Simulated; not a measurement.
# Spin–orbit coupling in the absorption of AgI

AgI in the cubic space group F4̄3m, with a = 6.473 Å. Both runs use PBE on 8 × 8 × 8 k-points, for independent particles; one adds spin–orbit coupling. The plot shows ε₂.

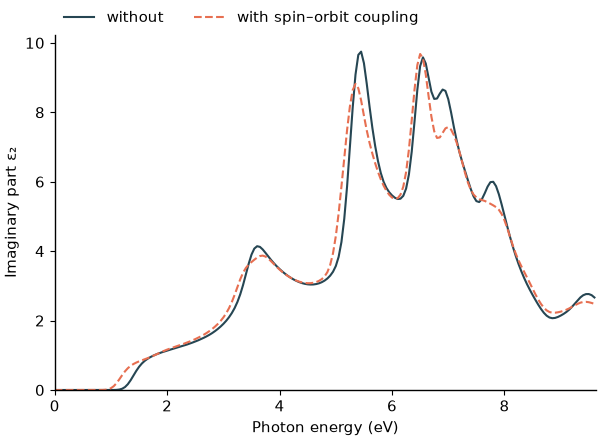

| run | smallest vertical gap (eV) | ε∞ | one peak of ε₂ (eV) |
| --- | --- | --- | --- |
| without | 1.34 | 5.76 | 5.4 |
| with spin–orbit coupling | 1.11 | 5.87 | 5.4 |

The coupling changes the smallest vertical gap by −0.23 eV. In the range drawn the two curves lie at most 18 % of the tallest peak apart. Small bumps can be left over from the k-mesh. Excitons are missing, so measured absorption is stronger near its onset. Local fields are left out. PBE as a rule gives too small a gap.

Values given without a source come from calculations.

What the underlying runs cost (SCF and optical response, AgI, 2 atoms, k-mesh 6×6×6, cutoff 420 eV, dense mesh 8×8×8), all on 4 threads of Intel Xeon Platinum 8559C (Emerald Rapids), shared host:

| level | wall time |
| --- | --- |
| PBE | 8.6 s |
| PBE, spin-orbit | 52 s |
